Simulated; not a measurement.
# KHg₂ seen along its three axes

KHg₂ in the orthorhombic space group Imma, a = 5.002 Å, b = 7.846 Å and c = 8.539 Å. This is the relaxed structure, by LDA.

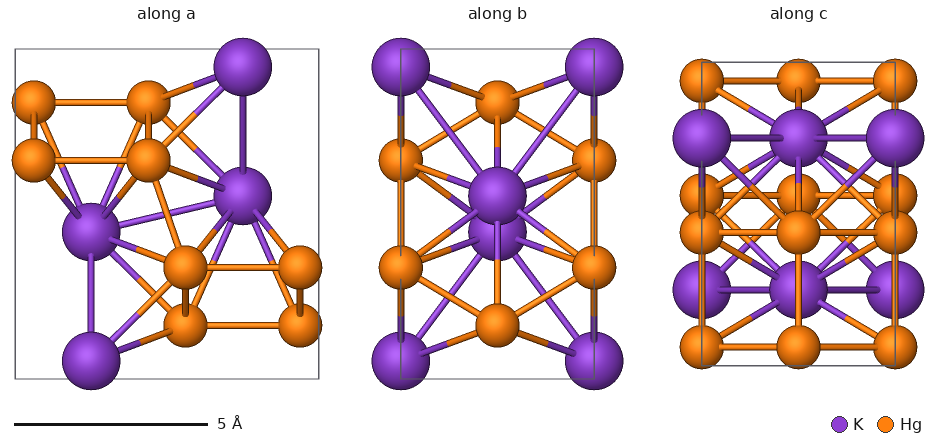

All three outlines are rectangles: b and c (7.85 by 8.54 Å) down a, a and c (5.00 by 8.54 Å) down b and a and b (5.00 by 7.85 Å) down c.

Atoms that lie behind one another merge in such a view: the 18 balls drawn show at 12 places down a, 12 places down b and 18 places down c.

The run says nothing on whether this crystal structure is the stable one.

Measured cost: 1.8 min on 1 thread of AMD EPYC 9R45 (Zen 5), shared host (cell relaxation, LDA, KHg2, 6 atoms, k-mesh 9×9×9, cutoff 420 eV).
